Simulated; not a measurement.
# EuO: phonon dispersion

EuO (space group Fm3̄m, No. 225); a = 5.084 Å. Frequencies computed with PBEsol+U by linear response on a 4 × 4 × 4 mesh of wavevectors (a plane-wave cutoff of 420 eV and 16 × 16 × 16 k-points), at the computed lattice constants. The density of states is smoothed a little.

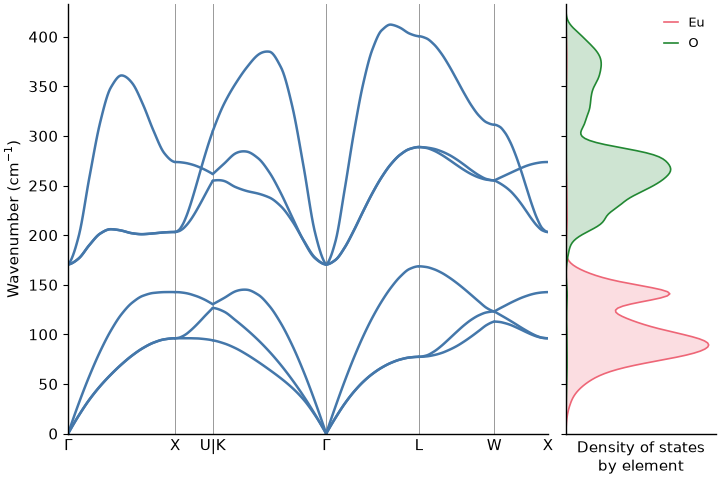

**Which of the acoustic branches coincide along a line from Γ?** Along Γ–X, for example, the two lowest branches coincide: they are the transverse acoustic pair, which reaches 96.1 cm⁻¹ at X.

**What do the slopes of the acoustic branches at Γ tell?** The slopes of the acoustic branches next to Γ give speeds of sound towards X of 2.8 km/s for the two transverse waves and 4.7 km/s for the longitudinal one.

**What is the highest frequency on the path, in cm⁻¹ and in THz?** 412 cm⁻¹, which is 12.36 THz.

**How many atoms does the primitive cell hold, judging by the number of branches?** Two: there are 6 branches, three for each atom.

In the lowest 30 % of the frequency range Eu has 99 % of the density of states, in the highest quarter O has 98 %.

The run is spin-polarised and ferromagnetic; other magnetic orders weren't compared here.

Measured cost: 12 min on 4 threads of Intel Xeon Platinum 8559C (Emerald Rapids), shared host (DFPT phonons, PBEsol+U, spin-polarised, EuO, 2 atoms, k-mesh 16×16×16, cutoff 420 eV, q-mesh 4×4×4).
